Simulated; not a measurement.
# Fe_Si in SiC (F-43m), charge −1

Wanted: the geometry of Fe_Si at charge −1 in SiC (F-43m), and the states that it brings. We take a cell of 54 host atoms with 1 Si taken out and 1 Fe put in.

Method: plane-wave PAW DFT, r2SCAN; relaxation and single points of a defect supercell at fixed charge in a uniform background.

### Step 1. Set-up

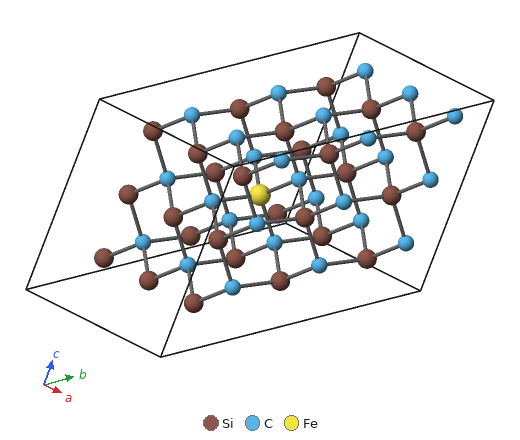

The starting structure, seen slightly off an axis (silicon brown, carbon blue, iron yellow).

The cell holds 54 atoms: 26 Si, 27 C and 1 Fe. Cell: a = 9.242 Å, b = 9.242 Å, c = 9.242 Å, α = 60.0°, β = 60.0°, γ = 60.0°. It derives from SiC (space group F-43m). Nearest the centre at fractional (0.333, 0.667, 0.667): Fe35 at 0.00 Å, C30 at 1.89 Å, C34 at 1.89 Å, C36 at 1.89 Å, C18 at 1.89 Å, Si25 at 3.08 Å, Si23 at 3.08 Å, Si13 at 3.08 Å. The cell carries charge −1.

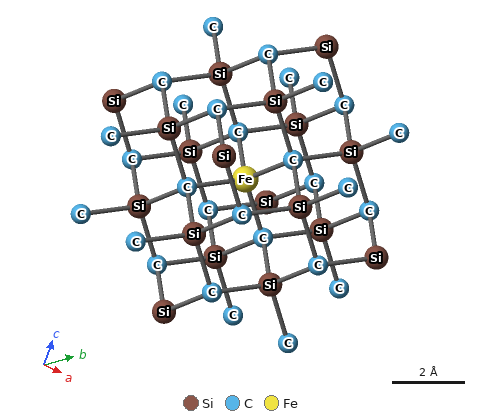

The atoms within 5 Å of the centre.

Coordinates:

```xyz
54
Lattice="0.0000 6.5349 6.5349 6.5349 0.0000 6.5349 6.5349 6.5349 0.0000" Properties=species:S:1:pos:R:3 pbc="T T T"
Si    0.0000    0.0000    0.0000
C     1.0891    1.0891    1.0891
Si    2.1783    2.1783    0.0000
C     3.2674    3.2674    1.0891
Si    4.3566    4.3566    0.0000
C     5.4457    5.4457    1.0891
Si    2.1783    0.0000    2.1783
C     3.2674    1.0891    3.2674
Si    4.3566    2.1783    2.1783
C     5.4457    3.2674    3.2674
Si    6.5349    4.3566    2.1783
C     7.6240    5.4457    3.2674
Si    4.3566    0.0000    4.3566
C     5.4457    1.0891    5.4457
Si    6.5349    2.1783    4.3566
C     7.6240    3.2674    5.4457
Si    8.7132    4.3566    4.3566
C     9.8023    5.4457    5.4457
Si    0.0000    2.1783    2.1783
C     1.0891    3.2674    3.2674
Si    2.1783    4.3566    2.1783
C     3.2674    5.4457    3.2674
Si    4.3566    6.5349    2.1783
C     5.4457    7.6240    3.2674
Si    2.1783    2.1783    4.3566
C     3.2674    3.2674    5.4457
Si    4.3566    4.3566    4.3566
C     5.4457    5.4457    5.4457
Si    6.5349    6.5349    4.3566
C     7.6240    7.6240    5.4457
Si    4.3566    2.1783    6.5349
C     5.4457    3.2674    7.6240
Si    6.5349    4.3566    6.5349
C     7.6240    5.4457    7.6240
Fe    8.7132    6.5349    6.5349
C     9.8023    7.6240    7.6240
Si    0.0000    4.3566    4.3566
C     1.0891    5.4457    5.4457
Si    2.1783    6.5349    4.3566
C     3.2674    7.6240    5.4457
Si    4.3566    8.7132    4.3566
C     5.4457    9.8023    5.4457
Si    2.1783    4.3566    6.5349
C     3.2674    5.4457    7.6240
Si    4.3566    6.5349    6.5349
C     5.4457    7.6240    7.6240
Si    6.5349    8.7132    6.5349
C     7.6240    9.8023    7.6240
Si    4.3566    4.3566    8.7132
C     5.4457    5.4457    9.8023
Si    6.5349    6.5349    8.7132
C     7.6240    7.6240    9.8023
Si    8.7132    8.7132    8.7132
C     9.8023    9.8023    9.8023
```

The host's dielectric constants go in as inputs: 7.06 for the electrons alone, 10.43 with the ions, computed on the host (DFPT, PBEsol, on the r2SCAN cell), and a cell off the functional's own equilibrium shifts the ionic part.

The cell's shortest repeat is 9.2 Å.

Spin is on, and the cell's moment is fixed at 1 μB.

### Step 2. Geometry, r2SCAN

Each atom starts 0.05 Å or so off its site in a random direction: a symmetric start keeps its symmetry, and would miss off-centre moves and Jahn–Teller distortions. Forces are taken on a 2×2×2 shifted mesh. The cell holds 1 electron more than the neutral one, with a uniform background that keeps it neutral on the whole. The electron count is odd, so at least one spin is unpaired; this run locks the moment at 1 μB.

qm1_M1.relax/input.yaml reads:

```yaml
crystal:
  lattice:
    - [0.0, 2.17829624, 2.17829624]
    - [2.17829624, 0.0, 2.17829624]
    - [2.17829624, 2.17829624, 0.0]
  atoms:
    - { symbol: Si, position: [0.0, 0.0, 0.0] }
    - { symbol: C, position: [0.25, 0.25, 0.25] }
  supercell: [3, 3, 3]
  defects: [{ substitution: { at: 34, symbol: Fe } }]
total_charge: -1
basis:
  ecutwfc: 500
  xc_grid: 2
hamiltonian:
  xc: r2scan
  pseudopotentials: { kind: paw, paw: { folder: soft_1 } }
kpoints:
  mp_grid: { grid: [2, 2, 2], shift: [0.5, 0.5, 0.5] }
magnetization:
  spin_polarized: true
  initial_magnetization: 1
  spin_locking: { lock_magnetization: hard }
scf:
  occupations: { method: fixed }
  max_iter: 80
output:
  forces: true
  charged_corrections: { epsilon: 7.06, static_epsilon: 10.43 }
relax:
  f_tol: 0.02
  max_steps: 80
  random_displacement: { amplitude: 0.05, seed: 3695 }
checkpoint:
  write: "../qm1_M1.relax.run"
  compress: false
  write_wavefunctions: true
  write_every: 100000
```

On the command line:

```console
> dft run input.yaml --threads 4 --pin off --max-ram 7536MiB --backend cpu --events-out ev --progress --plain --runs-dir out
```

Numbers of over 12 decimals in the logs are rounded to 6 here.

The log of the run:

```text
[... repeated set-up lines and file paths are left out, and long positions are rounded to six places ...]
Warning: This run holds its total moment fixed (magnetization.spin_locking.lock_magnetization: hard) and mixes its density by anderson or broyden (scf.mixing.algorithm, typed or taken by auto). [...]
Engine: dft, aarch64-unknown-linux-gnu
Pseudopotentials: kind: paw
Pseudopotential: Si, paw, valence charge 4, recommended cutoff 500 eV (meta_gga), soft_1/Si.paw
Pseudopotential: C, paw, valence charge 4, recommended cutoff 500 eV (meta_gga), soft_1/C.paw
Pseudopotential: Fe, paw, valence charge 16, recommended cutoff 500 eV (meta_gga), soft_1/Fe.paw
Functional definition: r2SCAN
  parameter k0 = 0.174
  parameter k1 = 0.065
  parameter a1 = 4.9479
  exchange = r2scan_x(k0 = k0, k1 = k1, a1 = a1)
  correlation = r2scan_c
Crystal: 54 atoms, lattice volume = 558.142 Å³
Basis set: ecut = 500 eV, 14163 PW (Γ), exchange–correlation on 144×144×144 points (8 copies of the dense FFT grid, shifted against one another)
Bands: 169, of which v1, the nominal top of the filled ones, is band 115 counted from 1 (114 counted from 0)
Symmetry: 1 space group operations
k-points: 4 of 8 (time reversal used)
Non-local potential: Si, projectors of the file, l = 0: 2, l = 1: 2, l = 2: 1
Non-local potential: C, projectors of the file, l = 0: 2, l = 1: 2, l = 2: 1
Non-local potential: Fe, projectors of the file, l = 0: 3, l = 1: 2, l = 2: 3, l = 3: 1
PAW form: soft (Blöchl's): semilocal exchange-correlation on the pseudo side does not see the compensation charge
PAW frozen core: Si, regenerated for the run's functional (the file was generated under x = pbe(κ = 0.804, μ = 0.219515), c = pbe(β = 0.066725))
PAW frozen core: C, regenerated for the run's functional (the file was generated under x = pbe(κ = 0.804, μ = 0.219515), c = pbe(β = 0.066725))
PAW frozen core: Fe, regenerated for the run's functional (the file was generated under x = pbe(κ = 0.804, μ = 0.219515), c = pbe(β = 0.066725))
PAW one-centre angular grid: Si, 302 points (default); XC on 160 Gauss nodes
PAW one-centre angular grid: C, 302 points (default); XC on 219 of its mesh's 2255 points in the sphere
PAW one-centre angular grid: Fe, 590 points (default); XC on 160 Gauss nodes
Initial density: superposition of atomic densities (chi_scale 0.1, normalization cell, long waves kept (reshape's long-wave potential 0.17 eV rms))
Starting moments: Σ|m| = 1 μB on 54 of 54 sites
Initial wavefunctions: pseudopotential atomic-orbital guess
Functional: x = r2scan, c = r2scan; τ floored in thin density (d = 2e-4 eV/Å³)
SCF iter   1: F=—  HF=-27932.469996 eV  |F-HF|=—  |Δ(HF+E_count)|=         —  Δρ=7.53e-2 (↑7.53e-2 ↓7.14e-2)  dr2=1.56e2  dr2_τ=3.65e0  dr2_m=3.24e-1  M=1.000 μB ∫|m|=1.008 μB  β_m=1.20  ethr=3.10e-3  ⟨swp⟩=4.0  Hψ=4618  notcnv=0  defer=416
preconditioner: auto → Resta (q_TF=auto, 2.352 Å⁻¹)  ε∞=4.1  [insulator: Δε(μ)=0.036 eV  Ē_g=13.343 eV  n_scr=112 (ndim 8)  ℏωp=23.4 eV  f_vac=0.000  ε∞_Penn≈4.1]
spin=Collinear: Resta preconditioning applied to the charge; magnetization (m = ρ↑ − ρ↓) channel mixes plain (no charge-response kernel on spin).
SCF iter   2: F=—  HF=-27904.842508 eV  |F-HF|=—  |Δ(HF+E_count)|=    2.76e1  Δρ=4.97e-2 (↑4.97e-2 ↓4.74e-2)  dr2=5.69e1  dr2_τ=2.12e-1  dr2_m=7.76e-2  M=1.000 μB ∫|m|=1.008 μB  β_m=1.20  ethr=3.10e-3  ⟨swp⟩=4.0  Hψ=2440  notcnv=0  defer=413  κ⁻¹=1.0e0(r=1)
SCF iter   3: F=—  HF=-27898.733931 eV  |F-HF|=—  |Δ(HF+E_count)|=    6.11e0  Δρ=4.04e-2 (↑4.04e-2 ↓3.41e-2)  dr2=3.72e1  dr2_τ=1.46e-1  dr2_m=9.78e-2  M=1.000 μB ∫|m|=1.060 μB  β_m=1.20  ethr=3.10e-3  ⟨swp⟩=3.0  Hψ=2424  notcnv=0  defer=413  κ⁻¹=3.5e-1(r=2)
SCF iter   4: F=—  HF=-27895.412256 eV  |F-HF|=—  |Δ(HF+E_count)|=    3.32e0  Δρ=1.45e-2 (↑1.44e-2 ↓1.45e-2)  dr2=2.86e0  dr2_τ=1.56e-2  dr2_m=1.24e-3  M=1.000 μB ∫|m|=1.083 μB  β_m=1.20  ethr=3.10e-3  ⟨swp⟩=3.1  Hψ=2406  notcnv=0  defer=411  κ⁻¹=1.5e-2(r=3)
SCF iter   5: F=—  HF=-27895.702702 eV  |F-HF|=—  |Δ(HF+E_count)|=   2.90e-1  Δρ=9.05e-3 (↑9.05e-3 ↓8.82e-3)  dr2=1.06e0  dr2_τ=5.75e-3  dr2_m=3.58e-3  M=1.000 μB ∫|m|=1.112 μB  β_m=1.20  ethr=1.25e-3  ⟨swp⟩=2.0  Hψ=1465  notcnv=0  defer=407  κ⁻¹=1.4e-3(r=4)
SCF iter   6: F=—  HF=-27895.869832 eV  |F-HF|=—  |Δ(HF+E_count)|=   1.67e-1  Δρ=2.82e-3 (↑2.82e-3 ↓1.42e-3)  dr2=9.62e-2  dr2_τ=7.04e-4  dr2_m=5.95e-3  M=1.000 μB ∫|m|=1.197 μB  β_m=1.20  ethr=4.62e-4  ⟨swp⟩=3.5  Hψ=1819  notcnv=0  defer=419  κ⁻¹=9.9e-5(r=5)
SCF iter   7: F=—  HF=-27895.881608 eV  |F-HF|=—  |Δ(HF+E_count)|=   1.18e-2  Δρ=8.52e-4 (↑7.58e-4 ↓8.52e-4)  dr2=9.29e-3  dr2_τ=7.14e-5  dr2_m=2.54e-4  M=1.000 μB ∫|m|=1.185 μB  β_m=1.20  ethr=4.20e-5  ⟨swp⟩=2.0  Hψ=2348  notcnv=0  defer=420  κ⁻¹=4.5e-5(r=6)
SCF iter   8: F=—  HF=-27895.883238 eV  |F-HF|=—  |Δ(HF+E_count)|=   1.63e-3  Δρ=5.83e-4 (↑5.83e-4 ↓4.85e-4)  dr2=2.93e-3  dr2_τ=2.91e-5  dr2_m=2.21e-4  M=1.000 μB ∫|m|=1.187 μB  β_m=1.20  ethr=4.06e-6  ⟨swp⟩=2.6  Hψ=1472  notcnv=0  defer=420  κ⁻¹=6.4e-6(r=7)
SCF iter   9: F=—  HF=-27895.885310 eV  |F-HF|=—  |Δ(HF+E_count)|=   2.07e-3  Δρ=3.10e-4 (↑3.10e-4 ↓1.61e-4)  dr2=8.73e-4  dr2_τ=5.17e-6  dr2_m=9.30e-5  M=1.000 μB ∫|m|=1.200 μB  β_m=1.20  ethr=1.28e-6  ⟨swp⟩=2.1  Hψ=1892  notcnv=0  defer=420  κ⁻¹=5.9e-7(r=8)
SCF iter  10: F=—  HF=-27895.885789 eV  |F-HF|=—  |Δ(HF+E_count)|=   4.79e-4  Δρ=1.18e-4 (↑1.18e-4 ↓8.16e-5)  dr2=2.63e-4  dr2_τ=8.65e-7  dr2_m=5.81e-6  M=1.000 μB ∫|m|=1.213 μB  β_m=1.20  ethr=3.81e-7  ⟨swp⟩=2.1  Hψ=1889  notcnv=0  defer=420  κ⁻¹=4.0e-7(r=8)
SCF iter  11: F=—  HF=-27895.886080 eV  |F-HF|=—  |Δ(HF+E_count)|=   2.91e-4  Δρ=8.78e-5 (↑8.78e-5 ↓3.67e-5)  dr2=7.92e-5  dr2_τ=3.42e-7  dr2_m=7.45e-6  M=1.000 μB ∫|m|=1.218 μB  β_m=1.20  ethr=1.15e-7  ⟨swp⟩=2.0  Hψ=1885  notcnv=0  defer=420  κ⁻¹=1.5e-7(r=8)
SCF iter  12: F=—  HF=-27895.886232 eV  |F-HF|=—  |Δ(HF+E_count)|=   1.52e-4  Δρ=4.80e-5 (↑4.80e-5 ↓3.27e-5)  dr2=1.37e-5  dr2_τ=1.54e-7  dr2_m=3.89e-6  M=1.000 μB ∫|m|=1.221 μB  β_m=1.20  ethr=3.46e-8  ⟨swp⟩=2.5  Hψ=1888  notcnv=0  defer=420  κ⁻¹=9.7e-7(r=8)
SCF iter  13: F=—  HF=-27895.886372 eV  |F-HF|=—  |Δ(HF+E_count)|=   1.39e-4  Δρ=3.34e-5 (↑3.34e-5 ↓3.02e-5)  dr2=1.34e-5  dr2_τ=9.92e-8  dr2_m=1.48e-6  M=1.000 μB ∫|m|=1.225 μB  β_m=1.20  ethr=4.37e-9  ⟨swp⟩=5.0  Hψ=4205  notcnv=0  κ⁻¹=5.6e-7(r=8)
SCF iter  14: F=—  HF=-27895.886448 eV  |F-HF|=—  |Δ(HF+E_count)|=   7.68e-5  Δρ=2.88e-5 (↑2.88e-5 ↓2.11e-5)  dr2=7.55e-6  dr2_τ=5.99e-8  dr2_m=8.54e-7  M=1.000 μB ∫|m|=1.228 μB  β_m=1.20  ethr=4.37e-9  ⟨swp⟩=2.6  Hψ=4340  notcnv=0  κ⁻¹=2.8e-6(r=8)
[...]
SCF iter   7: F=—  HF=-27897.801135 eV  |F-HF|=—  |Δ(HF+E_count)|=   7.58e-7  Δρ=3.52e-6 (↑3.05e-6 ↓3.52e-6)  dr2=8.57e-8  dr2_τ=9.76e-10  dr2_m=1.49e-8  M=1.000 μB ∫|m|=1.481 μB  β_m=1.20  ethr=4.37e-11  ⟨swp⟩=3.0  Hψ=4221  notcnv=0  κ⁻¹=2.3e-4(r=6)
SCF iter   8: F=—  HF=-27897.801136 eV  |F-HF|=—  |Δ(HF+E_count)|=   4.81e-7  Δρ=2.77e-6 (↑2.46e-6 ↓2.77e-6)  dr2=4.52e-8  dr2_τ=7.16e-10  dr2_m=1.03e-8  M=1.000 μB ∫|m|=1.481 μB  β_m=1.20  ethr=3.74e-11  ⟨swp⟩=4.8  Hψ=3632  notcnv=0  κ⁻¹=7.2e-5(r=7)
SCF iter   9: F=—  HF=-27897.801136 eV  |F-HF|=—  |Δ(HF+E_count)|=   4.31e-7  Δρ=2.28e-6 (↑2.14e-6 ↓2.28e-6)  dr2=3.09e-8  dr2_τ=4.64e-10  dr2_m=8.31e-9  M=1.000 μB ∫|m|=1.481 μB  β_m=1.20  ethr=1.98e-11  ⟨swp⟩=5.0  Hψ=3704  notcnv=0  κ⁻¹=1.2e-5(r=8)
SCF iter  10: F=—  HF=-27897.801137 eV  |F-HF|=—  |Δ(HF+E_count)|=   4.41e-7  Δρ=1.79e-6 (↑1.74e-6 ↓1.79e-6)  dr2=1.93e-8  dr2_τ=2.94e-10  dr2_m=5.40e-9  M=1.000 μB ∫|m|=1.481 μB  β_m=1.20  ethr=1.35e-11  ⟨swp⟩=5.0  Hψ=3797  notcnv=0  κ⁻¹=2.6e-5(r=8)
SCF iter  11: F=—  HF=-27897.801137 eV  |F-HF|=—  |Δ(HF+E_count)|=   5.38e-7  Δρ=1.18e-6 (↑1.18e-6 ↓1.18e-6)  dr2=9.08e-9  dr2_τ=1.39e-10  dr2_m=2.55e-9  M=1.000 μB ∫|m|=1.481 μB  β_m=1.20  ethr=8.44e-12  ⟨swp⟩=5.0  Hψ=4186  notcnv=0  κ⁻¹=2.0e-5(r=8)
SCF iter  12: F=-27897.801138 eV  HF=-27897.801138 eV  |F-HF|=5.07e-8  |Δ(HF+E_count)|=   2.91e-7  Δρ=8.84e-7 (↑7.54e-7 ↓8.84e-7)  dr2=3.71e-9  dr2_τ=7.86e-11  dr2_m=1.64e-9  M=1.000 μB ∫|m|=1.481 μB  ethr=3.97e-12  ⟨swp⟩=5.0  Hψ=3991  notcnv=0
SCF 8 converged in 12 iterations: F = -27897.801138 eV  dr2 = 3.71e-9
relax step   8: F+E_penalty+E_count = -27897.80113769 eV  Δ(F+E_penalty+E_count) = -9.002e-5 eV  max|allowed force component| = 3.819e-3 eV/Å  Δτ_max = 0.0013 Å  (12 SCF iters, accepted)
NSCF: frozen V_eff on 4 k-points
the band table was solved once a step of the walk had ended and its energy, with any forces and stress, was formed, with the checks that follow a solve (7782 applications of the Hamiltonian). They found nothing against the state; [...]
iter 1 solved again at ethr=1.66e-12 eV; its pass at ethr=3.10e-3 eV (dr2=3.80e-9 eV) is discarded
SCF iter   1: F=—  HF=-27897.801138 eV  |F-HF|=—  |Δ(HF+E_count)|=         —  Δρ=8.84e-7 (↑7.54e-7 ↓8.84e-7)  dr2=3.70e-9  dr2_τ=7.87e-11  dr2_m=1.64e-9  M=1.000 μB ∫|m|=1.481 μB  β_m=1.20  ethr=1.66e-12  ⟨swp⟩=2.6  Hψ=4686  notcnv=0
SCF iter   2: F=-27897.801138 eV  HF=-27897.801138 eV  |F-HF|=5.04e-8  |Δ(HF+E_count)|=   2.29e-8  Δρ=8.65e-7 (↑6.68e-7 ↓8.65e-7)  dr2=2.43e-9  dr2_τ=6.45e-11  dr2_m=1.46e-9  M=1.000 μB ∫|m|=1.481 μB  ethr=1.62e-12  ⟨swp⟩=3.0  Hψ=3212  notcnv=0
SCF 9 converged in 2 iterations: F = -27897.801138 eV  dr2 = 2.43e-9
NSCF: frozen V_eff on 4 k-points
the band table was solved once a step of the walk had ended and its energy, with any forces and stress, was formed, with the checks that follow a solve (4956 applications of the Hamiltonian). They found nothing against the state; [...]
SCF converged after 2 iterations
Stability not checked: this state was not tested for a lower state beside it, because the mixer in use, unlike msr1, does not test its closes by its own steps (another_mixer; see scf.mixing.algorithm and scf.lower_state_search)
Magnetization: 1.0000 μB (115.0000 up, 114.0000 down)
Absolute magnetization: 1.5683 μB (∫|ρ↑−ρ↓|, with the PAW one-centre terms)
Spin contamination: 0.3098 ħ² per cell (⟨S²⟩ above its minimum at these occupations)
Per-site moments (μB) at R_I (Å): [(0.000571611, 0.776922), (9.141650790625036e-5, 0.779170), (0.000522663, 0.777518), [... 51 left out ...]
Free energy (F): -27897.801138 eV
Harris-Foulkes:  -27897.801138 eV  (|F-HF|=5.04e-8)
Internal energy: -27897.801138 eV  (E = F + TS)
E sigma→0 (E₀):  -27897.801138 eV
Fermi energy:    11.298344 (↑ 11.298344, ↓ 10.565687) eV
--- Per-component energies (eV) ---
  E_band       = 348.265792
  E_kinetic    = 3915.382790
  E_local      = -6555.507166  (includes V_loc(G=0)·N_el)
  E_nonlocal   = 1464.529733
  E_hartree    = 2632.500531
  E_xc         = -2800.624461
  E_vxc        = -3299.143342  (∫ρ·V_xc dr)
  E_paw        = -17614.583517  (= ΣΔE_a)
  E_vpaw       = -599.809452  (= ΣTr[D̂ρ^β])
  E_aug_tail   = -0.000820  (compensation charges beyond the density's cutoff)
  E_vtau       = 157.813595  (kinetic-family band-sum trace: ∫τ·v_τ [+ j·A + Jᵃ·Aᵃ] dr)
  E_ewald      = -8936.552599
  E_core_change = -2.945629  (= ΣΔE_core)
  E_smearing   = -0.000000  (= −TS)
  E_closure    = 0.000000  (closes the sum)
  E_deformation_potential = -18.208459  (in the stress; not in F)
  Σ components = -27897.801138   (vs F -27897.801138, Δ=0.00e0)
--- Forces (eV/Å), atoms counted from 1 ---
  atom   1  Si    -0.00021572     0.00135948    -0.00269593
  atom   2  C     -0.00026145     0.00015295    -0.00071564
  [... 2 atoms left out ...]
  atom   5  Si    -0.00196681    -0.00022223    -0.00275006
  [... 7 atoms left out ...]
  atom  13  Si     0.00012343    -0.00064241    -0.00066645
  [... 4 atoms left out ...]
  atom  18  C      0.00209519    -0.00114603    -0.00089760
  [... 4 atoms left out ...]
  atom  23  Si    -0.00054309     0.00017852     0.00030907
  [... 6 atoms left out ...]
  atom  30  C     -0.00311874     0.00377085    -0.00234008
  atom  31  Si     0.00058376     0.00297780    -0.00260886
  [... 2 atoms left out ...]
  atom  34  C     -0.00088989    -0.00032675     0.00157432
  atom  35  Fe     0.00298779    -0.00317906     0.00265746
  atom  36  C     -0.00077761    -0.00085347    -0.00020161
  [... 16 atoms left out ...]
  atom  53  Si    -0.00175288     0.00207210     0.00002133
  [... 1 atom left out ...]
  max |Σ_I F_I| component: 3.19e-3 eV/Å
--- Charged-cell corrections in eV (Makov–Payne, q = -1.000 e, ε = 10.430) ---
  F (periodic)     = -27897.801138  (uncorrected; the corrections below are reported, never added to it)
  E_corr1          = +0.242156  (monopole, q²α_M/2εL)
  F Makov-Payne    = -27897.558982  (F + E_corr1; no measured alignment; for a localised charge, not one spread in a band: unchecked)
  no potential alignment in this run, which stands beside a crystal: run the host's input off dft write-host-input, and read the two finished runs by dft place-levels (neither reads a slab, a wire or a sheet, whose cell leaves a vacuum)
--- Band table (eV; the first three rows and the last of 8) ---
  k-point 0 ↑: bands = ["-79.5328", "-44.4572", "-44.4188", "-44.0116", [... 161 left out ...] "18.2503", "18.3296", "18.3469", "18.3789"]
  k-point 1 ↑: bands = ["-79.5328", "-44.4572", "-44.4188", "-44.0116", [... 161 left out ...] "18.0497", "18.0754", "18.1256", "18.2171"]
  [... further k-points left out ...]
--- Relaxed structure (8 steps of the walk, 8 accepted, 0 SCFs on fresh bases) ---
  F+E_penalty+E_count = -27897.80113769 eV   max|allowed force component| = 3.819e-3 eV/Å
  atoms:
    - { symbol: Si, position: [0.000859, -0.000377, -0.000289] }
    - { symbol: C, position: [0.084055, 0.082811, 0.083690] }
    [... 2 atoms left out ...]
    - { symbol: Si, position: [0.002181, -0.001881, 0.667192] }
    [... 7 atoms left out ...]
    - { symbol: Si, position: [0.001637, 0.666312, -0.001109] }
    [... 4 atoms left out ...]
    - { symbol: C, position: [0.079036, 0.752131, 0.751759] }
    [... 4 atoms left out ...]
    - { symbol: Si, position: [0.333994, -0.001246, 0.666910] }
    [... 6 atoms left out ...]
    - { symbol: C, position: [0.419600, 0.406973, 0.752514] }
    - { symbol: Si, position: [0.334099, 0.667034, -0.001601] }
    [... 2 atoms left out ...]
    - { symbol: C, position: [0.418840, 0.752134, 0.411962] }
    - { symbol: Fe, position: [0.335174, 0.664615, 0.668091] }
    - { symbol: C, position: [0.418203, 0.754353, 0.751086] }
    [... 16 atoms left out ...]
    - { symbol: Si, position: [0.665501, 0.667032, 0.667011] }
    [... 1 atom left out ...]
```

It took 15 min on 4 threads of Arm Neoverse V1, shared host; peak memory 3.4 GiB.

(Continued in part 2 of 2.)

[Logs are printed without paths, hosts, clocks, repeated set-up lines and the standing remarks that a program may print on its own settings, such as how far it seeks lower states.]

[Hosts, paths, dates, database ids (printed as entryN), source tags and the programs' standing remarks are cut or masked in the printed files.]

[A defect's name tells the site on which it was built; relaxed atoms can leave that site.]

[For some hosts the program warned that the k-mesh of the response run may be too coarse for force constants and the static dielectric constant; such warnings are not shown here.]
